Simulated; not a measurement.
# GeH₆O₂Si: one molecule under many settings, part 2 of 2

Gaussian basis; the settings change from run to run.

### Step 6. BLYP/aug-cc-pVTZ

This run has atoms shaken by 0.15 Å, D3(BJ) with three-body dispersion, high accuracy.

Contents of in.yaml:

```yaml
crystal:
  periodic: [false, false, false]
  atoms:
    - {symbol: O, position_ang: [-1.181727, 0.771516, -2.228120]}
    - {symbol: Si, position_ang: [-0.139424, 1.350404, -0.772718]}
    - {symbol: O, position_ang: [-0.135726, 0.438398, 0.909314]}
    - {symbol: Ge, position_ang: [0.539601, -1.484511, 1.097002]}
    - {symbol: H, position_ang: [-2.117999, 0.223325, -1.935780]}
    - {symbol: H, position_ang: [-1.096754, 2.450753, -0.078324]}
    - {symbol: H, position_ang: [0.838898, 1.497579, -0.747676]}
    - {symbol: H, position_ang: [-0.297213, -2.215598, 0.610553]}
    - {symbol: H, position_ang: [1.013046, -1.091030, 2.520834]}
    - {symbol: H, position_ang: [2.102575, -1.387361, 0.310558]}
basis:
  gaussian: {orbitals: aug-cc-pVTZ}
hamiltonian: {xc: {name: BLYP}, dispersion: d3bjatm}
accuracy: high
```

Command:

```console
$ dft run in.yaml --threads 4 --pin off --events-out ev --progress --plain --max-ram 10444MiB
```

The log of the run:

```text
Functional definition: BLYP
  name "BLYP"
  cite "Becke, Phys. Rev. A 38, 3098 (1988) doi:10.1103/PhysRevA.38.3098"
  cite "Lee, Yang & Parr, Phys. Rev. B 37, 785 (1988) doi:10.1103/PhysRevB.37.785"
  parameter beta = 0.0042
  parameter a = 0.04918
  parameter b = 0.132
  parameter c = 0.2533
  parameter d = 0.349
  exchange = b88_x(beta = beta)
  correlation = lyp_c(a = a, b = b, c = c, d = d)
5306 factors; integrals over basis functions are off by at most 4.1e-9 eV
mean field evaluation 1: about -68568.4256 eV, gradient 9.7e1 eV
mean field evaluation 2: about -68322.7212 eV, gradient 2.5e2 eV
mean field evaluation 4: about -68580.0272 eV, gradient 5.1e1 eV
mean field evaluation 8: about -68584.5942 eV, gradient 1.1e0 eV
mean field evaluation 16: about -68584.5924 eV, gradient 5.9e-4 eV
mean field -68584.59241247 eV, -2520.4372828519 hartree, gradient 3.2e-8 eV, S^2 0.000000; 0 other end points of the search recorded, 0 dependent functions left out
reference -68584.59248424 eV, -2520.4372854892 hartree; 34, 34 occupied and 305, 305 virtual orbitals, 5306 factors
Total energy: -68584.98959882 eV, -2520.4518791809 hartree
```

Wall time 22 s (4 threads of Intel Xeon Platinum 8375C at 2.90GHz, shared host); peak memory 3.6 GiB.

### Step 7. SPW92/6-31G*

Options: atoms shaken by 0.03 Å, high accuracy.

Contents of in.yaml:

```yaml
crystal:
  periodic: [false, false, false]
  atoms:
    - {symbol: O, position_ang: [-0.913041, 0.527451, -1.836690]}
    - {symbol: Si, position_ang: [-0.232740, 1.214646, -0.529057]}
    - {symbol: O, position_ang: [-0.202139, 0.226025, 0.778345]}
    - {symbol: Ge, position_ang: [0.648242, -1.278200, 1.068266]}
    - {symbol: H, position_ang: [-1.944147, 0.349563, -1.766661]}
    - {symbol: H, position_ang: [-1.058957, 2.405584, -0.094427]}
    - {symbol: H, position_ang: [1.090938, 1.620313, -0.928855]}
    - {symbol: H, position_ang: [-0.253314, -2.412485, 0.614728]}
    - {symbol: H, position_ang: [0.887872, -1.321119, 2.566625]}
    - {symbol: H, position_ang: [2.015215, -1.284292, 0.313813]}
basis:
  gaussian: {orbitals: "6-31G*"}
hamiltonian: {xc: {name: SPW92}}
accuracy: high
```

Launched as before.

The log of the run:

```text
Functional definition: SPW92
  name "SPW92"
  cite "Dirac, Proc. Camb. Phil. Soc. 26, 376 (1930) doi:10.1017/S0305004100016108"
  cite "Slater, Phys. Rev. 81, 385 (1951) doi:10.1103/PhysRev.81.385"
  cite "Perdew & Wang, Phys. Rev. B 45, 13244 (1992) doi:10.1103/PhysRevB.45.13244"
  exchange = slater_x
  correlation = pw_c
2037 factors; integrals over basis functions are off by at most 4.7e-9 eV
mean field evaluation 1: about -68423.4458 eV, gradient 7.7e1 eV
mean field evaluation 2: about -68367.9094 eV, gradient 1.8e2 eV
mean field evaluation 4: about -68432.7729 eV, gradient 1.9e1 eV
mean field evaluation 8: about -68433.3933 eV, gradient 2.4e-1 eV
mean field evaluation 16: about -68433.3934 eV, gradient 2.5e-5 eV
mean field -68433.39343672 eV, -2514.8808229794 hartree, gradient 7.0e-8 eV, S^2 0.000000; 0 other end points of the search recorded, 0 dependent functions left out
reference -68433.39344119 eV, -2514.8808231435 hartree; 34, 34 occupied and 62, 62 virtual orbitals, 2037 factors
Total energy: -68433.39344119 eV, -2514.8808231435 hartree
```

Wall time 1.4 s (4 threads of Intel Xeon Platinum 8375C at 2.90GHz, shared host).

### Step 8. CAM-B3LYP/cc-pVTZ-DK

Options: coordinates scaled by 1.25, relativity set to none, the search for lower states set to light.

Contents of in.yaml:

```yaml
crystal:
  periodic: [false, false, false]
  atoms:
    - {symbol: O, position_ang: [-1.196300, 0.667875, -2.296258]}
    - {symbol: Si, position_ang: [-0.337007, 1.538737, -0.645701]}
    - {symbol: O, position_ang: [-0.229493, 0.280099, 0.949245]}
    - {symbol: Ge, position_ang: [0.847106, -1.632608, 1.309129]}
    - {symbol: H, position_ang: [-2.371509, 0.440667, -2.257416]}
    - {symbol: H, position_ang: [-1.331665, 2.999218, -0.081473]}
    - {symbol: H, position_ang: [1.357668, 2.019770, -1.219897]}
    - {symbol: H, position_ang: [-0.293725, -3.069239, 0.743390]}
    - {symbol: H, position_ang: [1.171904, -1.697559, 3.196544]}
    - {symbol: H, position_ang: [2.486646, -1.611085, 0.306185]}
basis:
  gaussian: {orbitals: cc-pVTZ-DK}
hamiltonian: {xc: {name: CAM-B3LYP}, pseudopotentials: {relativity: none}}
scf: {lower_state_search: light}
output: {forces: true}
```

Same command.

The log of the run, cut to the lines that bear on the results:

```text
Functional definition: CAM-B3LYP
  name "CAM-B3LYP"
  cite "Yanai, Tew & Handy, Chem. Phys. Lett. 393, 51 (2004) doi:10.1016/j.cplett.2004.06.011"
  cite "Iikura, Tsuneda, Yanai & Hirao, J. Chem. Phys. 115, 3540 (2001) doi:10.1063/1.1383587"
  cite "Becke, Phys. Rev. A 38, 3098 (1988) doi:10.1103/PhysRevA.38.3098"
  cite "Lee, Yang & Parr, Phys. Rev. B 37, 785 (1988) doi:10.1103/PhysRevB.37.785"
  cite "Vosko, Wilk & Nusair, Can. J. Phys. 58, 1200 (1980) doi:10.1139/p80-159"
[...]
  # Exact exchange under (alpha + beta erf(omega r))/r, Becke's under what is left of 1/r.
[...]
1390 factors; their error is unknown
329 factors; integrals over basis functions are off by at most 1.7e-5 eV
[...]
mean field -68229.02130809 eV, -2507.3702857806 hartree, gradient 1.8e-5 eV, S^2 0.000000; 0 other end points of the search recorded, 0 dependent functions left out
[...]
WARN: the results are in doubt because the basis set is contracted for relativity, which is off
[...]
Atom 0 at    -1.196300     0.667875    -2.296258 Å, force    -3.309043     0.763707     3.396179 eV/Å
Atom 1 at    -0.337007     1.538737    -0.645701 Å, force    -0.484236    -2.111612     0.254742 eV/Å
Atom 2 at    -0.229493     0.280099     0.949245 Å, force     1.492714    -0.414524    -2.787048 eV/Å
Atom 3 at     0.847106    -1.632608     1.309129 Å, force    -0.534450     1.061879    -0.590871 eV/Å
Atom 4 at    -2.371509     0.440667    -2.257416 Å, force     5.737551     1.315986     0.372361 eV/Å
Atom 5 at    -1.331665     2.999218    -0.081473 Å, force     1.744296    -2.691239    -0.941866 eV/Å
Atom 6 at     1.357668     2.019770    -1.219897 Å, force    -3.078607    -0.935906     0.938999 eV/Å
Atom 7 at    -0.293725    -3.069239     0.743390 Å, force     2.099946     2.770970     1.009011 eV/Å
Atom 8 at     1.171904    -1.697559     3.196544 Å, force    -0.653453     0.282468    -3.503118 eV/Å
Atom 9 at     2.486646    -1.611085     0.306185 Å, force    -3.014718    -0.041731     1.851611 eV/Å
Dipole moment:     0.071196    -0.218938     0.210384 e Å
In doubt: the basis set is contracted for relativity, which is off
```

Run time: 3.2 s. Hardware: 4 threads of Intel Xeon Platinum 8375C at 2.90GHz, shared host; peak memory 0.72 GiB.

Largest force 5.898 eV/Å, dipole 1.50 D. The log holds a warning on this run.

### Step 9. SVWN5/def2-mTZVPP

Options: density fitting with def2-universal-jkfit, a grid of angular degree 11.

Contents of in.yaml:

```yaml
crystal:
  periodic: [false, false, false]
  atoms:
    - {symbol: O, position_ang: [-0.957040, 0.534300, -1.837007]}
    - {symbol: Si, position_ang: [-0.269605, 1.230989, -0.516561]}
    - {symbol: O, position_ang: [-0.183595, 0.224079, 0.759396]}
    - {symbol: Ge, position_ang: [0.677685, -1.306086, 1.047303]}
    - {symbol: H, position_ang: [-1.897208, 0.352534, -1.805933]}
    - {symbol: H, position_ang: [-1.065332, 2.399374, -0.065179]}
    - {symbol: H, position_ang: [1.086134, 1.615816, -0.975918]}
    - {symbol: H, position_ang: [-0.234980, -2.455391, 0.594712]}
    - {symbol: H, position_ang: [0.937524, -1.358047, 2.557236]}
    - {symbol: H, position_ang: [1.989317, -1.288868, 0.244948]}
basis:
  gaussian: {orbitals: def2-mTZVPP, fitting: {mean_field: def2-universal-jkfit}, final_grid: {core_spheres: 5, valence_spheres: 4, degree: 11}}
hamiltonian: {xc: {name: SVWN5}}
```

Same command.

The log of the run:

```text
Functional definition: SVWN5
  name "SVWN5"
  cite "Dirac, Proc. Camb. Phil. Soc. 26, 376 (1930) doi:10.1017/S0305004100016108"
  cite "Slater, Phys. Rev. 81, 385 (1951) doi:10.1103/PhysRev.81.385"
  cite "Vosko, Wilk & Nusair, Can. J. Phys. 58, 1200 (1980) doi:10.1139/p80-159"
  exchange = slater_x
  correlation = vwn5_c
656 factors; integrals over basis functions are off by at most 8.8e-1 eV
mean field evaluation 1: about -68432.5860 eV, gradient 9.0e1 eV
mean field evaluation 2: about -68357.4270 eV, gradient 2.1e2 eV
mean field evaluation 4: about -68443.8845 eV, gradient 2.4e1 eV
mean field evaluation 8: about -68444.7675 eV, gradient 7.9e-2 eV
mean field evaluation 16: about -68444.7657 eV, gradient 2.7e-4 eV
mean field -68444.76572636 eV, -2515.2987469151 hartree, gradient 7.7e-5 eV, S^2 0.000000; 0 other end points of the search recorded, 0 dependent functions left out
reference -68444.76575570 eV, -2515.2987479933 hartree; 34, 34 occupied and 107, 107 virtual orbitals, 656 factors
Total energy: -68444.76575570 eV, -2515.2987479933 hartree
```

Wall time 0.35 s (4 threads of Intel Xeon Platinum 8375C at 2.90GHz, shared host).

### Step 10. B97M-V/x2c-TZVPPall

in.yaml, as its differences from that of step 9:

```diff
@@ -14,3 +14,3 @@
 basis:
-  gaussian: {orbitals: def2-mTZVPP, fitting: {mean_field: def2-universal-jkfit}, final_grid: {core_spheres: 5, valence_spheres: 4, degree: 11}}
-hamiltonian: {xc: {name: SVWN5}}
+  gaussian: {orbitals: x2c-TZVPPall}
+hamiltonian: {xc: {name: B97M-V}}
```

The command is unchanged.

The log of the run, cut to the lines that bear on the results:

```text
Functional definition: B97M-V
  name "B97M-V"
  cite "Mardirossian & Head-Gordon, J. Chem. Phys. 142, 074111 (2015) doi:10.1063/1.4907719"
  cite "Becke, J. Chem. Phys. 107, 8554 (1997) doi:10.1063/1.475007"
  cite "Vydrov & Van Voorhis, J. Chem. Phys. 133, 244103 (2010) doi:10.1063/1.3521275"
  # Of w^i u^j: cxij and so on, Table III.
[...]
  gx(w, u) = cx00 + cx01*u + cx02*u^2 + (cx10 + cx11*u)*w
  gss(w, u) = css00 + css02*u^2 + css10*w + (css32*w^3 + css42*w^4)*u^2
  gos(w, u) = cos00 + cos01*u + cos03*u^3 + cos10*w + cos32*w^3*u^2
[...]
      + integral(e_c_pw_mod_opposite_spin*gos(b97_w_opposite, b97_u_opposite)) + vv10(b, c)
1338 factors; their error is unknown
[...]
mean field -69188.93164983 eV, -2542.6463401890 hartree, gradient 3.5e-5 eV, S^2 0.000000; 0 other end points of the search recorded, 0 dependent functions left out
reference -69188.93171680 eV, -2542.6463426501 hartree; 34, 34 occupied and 202, 202 virtual orbitals, 1338 factors
Total energy: -69188.93171680 eV, -2542.6463426501 hartree
Relativity: scalar
```

It took 4.8 s on 4 threads of Intel Xeon Platinum 8375C at 2.90GHz, shared host.

### Step 11. The runs in one table

```tsv
level	charge	multiplicity	geometry	functions	energy (eV)	time
B2PLYP/def2-TZVPD	0	1	relaxed	231	-68576.774	3 s
wB97/ANO-RCC-VTZP	0	1	relaxed	221	-69210.608	12 s
BHLYP/def2-TZVPP	0	1	shaken	236	-68587.461	3 s
PBEsol/aug-pcseg-2	0	3	relaxed, point charge	339	-68501.828	31 s
BLYP/aug-cc-pVTZ	0	1	shaken	339	-68584.990	22 s
SPW92/6-31G*	0	1	shaken	96	-68433.393	1.4 s
CAM-B3LYP/cc-pVTZ-DK	0	1	scaled	221	-68229.021	3.2 s
SVWN5/def2-mTZVPP	0	1	relaxed	141	-68444.766	0.35 s
B97M-V/x2c-TZVPPall	0	1	relaxed	236	-69188.932	4.8 s
```

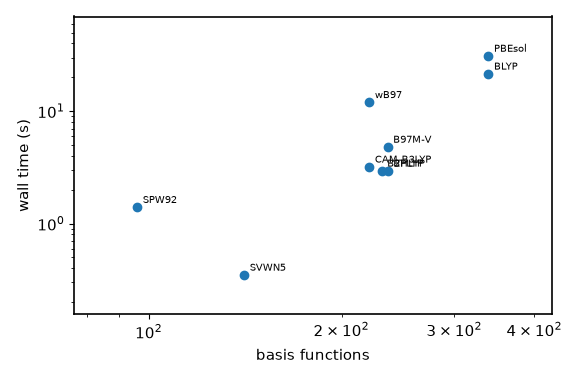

Wall time against the number of basis functions (shared host).

### Step 12. Results

This closing draws on all 2 parts.

| quantity | value |
| --- | --- |
| runs | 9 |
| quickest | SVWN5/def2-mTZVPP, 0.35 s |
| slowest | PBEsol/aug-pcseg-2, 31 s |
| spread of total energies, same state and geometry | 765.8 eV |

In words: PBEsol/aug-pcseg-2 took 89 times as long as SVWN5/def2-mTZVPP. The jobs differ in tasks and options as well as level. The totals spread over 766 eV; they can't be compared across methods or bases. Some of these runs are scalar-relativistic and others not, which shifts the totals of all-electron atoms past neon by eV; core potentials, where a basis has them, take the core out of the total altogether. At the PBE0-D4/def2-TZVP geometry and in the same state, runs without warnings or point charges leave forces up to 0.51 eV/Å (wB97/ANO-RCC-VTZP), against 8.7 eV/Å where the atoms were moved.
